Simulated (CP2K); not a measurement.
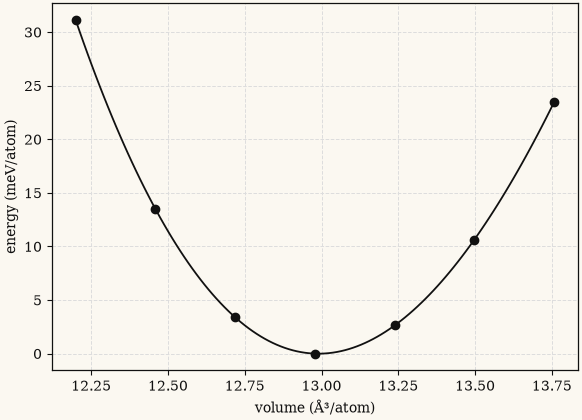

The figure shows the energy against volume.

How it was computed, with CP2K 2026.2: DFT in Gaussian orbitals with a plane-wave density, no spin polarisation; energies at scaled volumes of the given cell, shape and fractions fixed, counted from the fit's minimum, third-order Birch-Murnaghan fit. Level: PBE.

### For which of these solids was it computed?
A. AsP, R3m (No. 160)
B. Ta₃AsAu₂O₁₃, P-6 (No. 174)
C. Nb, Fm-3m (No. 225)

B, Ta₃AsAu₂O₁₃: energy from 0.01 meV/atom to 31.09 meV/atom, V0 12.99 Å³/atom, B0 185 GPa. The others give: AsP, energy from 0.06 meV/atom to 21.05 meV/atom, V0 19.63 Å³/atom, B0 77.2 GPa; Nb, energy from 0.30 meV/atom to 37.89 meV/atom, V0 18.82 Å³/atom, B0 164 GPa.

For AsP, limits of the calculation: shape and atomic fractions are frozen while scaling, which makes layered, chain and framework solids too stiff.

For Ta₃AsAu₂O₁₃, limits of the calculation: spin-orbit coupling left out, heavy elements; shape and atomic fractions are frozen while scaling, which makes layered, chain and framework solids too stiff.

Time and hardware: 3 timed runs behind this (PBE equation of state) needed 2.2 to 9.9 min of wall time each, on 1 to 8 threads of Arm Neoverse N1 or Arm Neoverse V1. The hosts were shared with other jobs.
